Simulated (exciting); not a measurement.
**A series of single points on Hf2Ta**

System: Hf2Ta (P6/mmm, 3 atoms in the cell).
Method: Kohn-Sham DFT of a periodic cell, PBE, all-electron LAPW+lo, shipped species files, no spin polarisation (exciting sodium).

The 7 runs differ only in the geometry, by an even scaling of the cell at fixed fractional positions. The structure was made by swapping elements on the sites of another compound; it need not be a known phase.

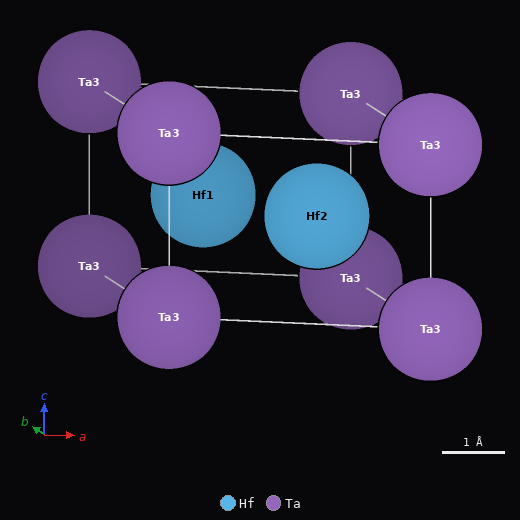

Figure 1. The structure of run 4 (spheres-only view of the cell of the calculation, seen slightly off an axis; atoms are numbered from 1 in the order of the input). An atom can appear more than once, as a periodic image.

**Input of run 4**
```
<input>
  <title>Hf2Ta</title>
  <structure speciespath="./" tshift="false">
    <crystal scale="1">
      <basevect>8.215695612782 0.000000000000 0.000000000000</basevect>
      <basevect>-4.107847796942 7.115001104403 0.000000000000</basevect>
      <basevect>0.000000000000 0.000000000000 5.770240379002</basevect>
    </crystal>
    <species speciesfile="Hf.xml" rmt="2.29">
      <atom coord="0.333333330000 0.666666670000 0.500000000000"/>
      <atom coord="0.666666670000 0.333333330000 0.500000000000"/>
    </species>
    <species speciesfile="Ta.xml" rmt="2.3">
      <atom coord="0.000000000000 0.000000000000 0.000000000000"/>
    </species>
  </structure>
  <groundstate do="fromscratch" ngridk="7 7 9" rgkmax="9" gmaxvr="14" lmaxapw="10" lmaxmat="10" lmaxvr="8" xctype="GGA_PBE" stype="Fermi Dirac" swidth="0.00183747" nempty="24" ValenceRelativity="iora*" epsengy="1e-05" epspot="1e-05" maxscl="60" tforce="true" outputlevel="normal"/>
</input>
```

Command:
```bash
OMP_NUM_THREADS=1 exciting_smp
```

Lattice vectors (Å) and fractional positions of run 4:
```
   4.347559    0.000000    0.000000
  -2.173779    3.765096    0.000000
   0.000000    0.000000    3.053480
Hf  0.333333  0.666667  0.500000
Hf  0.666667  0.333333  0.500000
Ta  0.000000  0.000000  0.000000
```

Run 5 has the same physical settings and fractional positions; its lattice vectors (Å) are:
```
   4.376352    0.000000    0.000000
  -2.188176    3.790032    0.000000
   0.000000    0.000000    3.073702
```

**Results, with one run withheld**

| run | volume per atom (Å³) | free energy per atom, from the lowest run given (meV) |
| --- | --- | --- |
| 1 | 15.661 | 548.26 |
| 2 | 15.994 | 427.12 |
| 3 | 16.328 | 318.93 |
| 4 | 16.661 | 223.36 |
| 5 | 16.994 | ? |
| 6 | 17.327 | 64.88 |
| 7 | 17.660 | 0.00 |

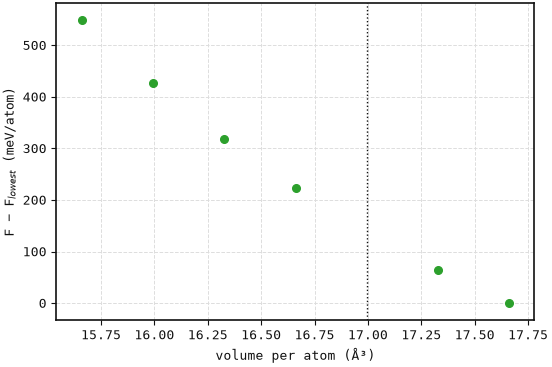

Figure 2. Free energy per atom of the runs given; the dotted line marks run 5.

Fit the runs given and predict run 5.

A cubic polynomial in V^(−2/3) (the Birch–Murnaghan form), fitted to the 6 runs given, misses them by at most 0.05 meV per atom. With x = V^(−2/3) − 0.15379 Å⁻², it reads F = 245.32 + 44932 x + 9.7955e+05 x² + 4.6991e+05 x³ (meV per atom). At run 5 it gives 139.00 meV per atom, and the run itself gives 138.90. The fit has no minimum inside this range.

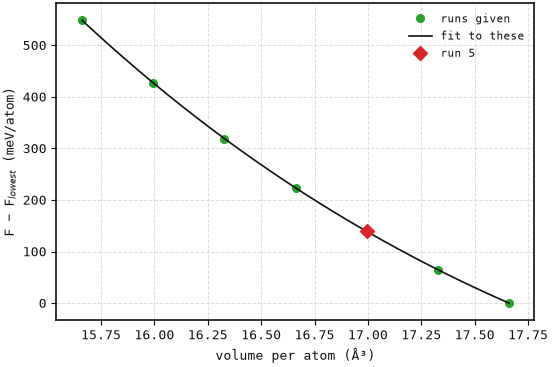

Figure 3. The fit and the withheld run.

**Some lines of the output (run 5)**
```
[...]
 Absolute change in total energy   (target) :  0.521758E-03  ( 0.100000E-04)
 Total energy                               :    -45821.69239612
 Fermi energy                               :         0.53114206
 DOS at Fermi energy (states/Ha/cell)       :       117.33960398
 Absolute change in total energy   (target) :  0.101210E-02  ( 0.100000E-04)
 Total energy                               :    -45821.69239262
 Fermi energy                               :         0.53114211
 DOS at Fermi energy (states/Ha/cell)       :       117.33936818
 Absolute change in total energy   (target) :  0.349694E-05  ( 0.100000E-04)
 Total energy                               :    -45821.69238886
 DOS at Fermi energy (states/Ha/cell)       :       117.33939235
 Absolute change in total energy   (target) :  0.376377E-05  ( 0.100000E-04)
 Total energy                               :    -45821.69238589
 DOS at Fermi energy (states/Ha/cell)       :       117.33938870
```

Notes: Spin–orbit coupling is left out, which matters for Hf and Ta.

Wall time of the runs with 3 atoms in the input: PBE equation of state (6 runs), 3.3 to 5.7 min each; PBE single point, 4 min. They ran on one thread of Arm Neoverse V1. Each time covers all that its run computed. The hosts were shared with other jobs.
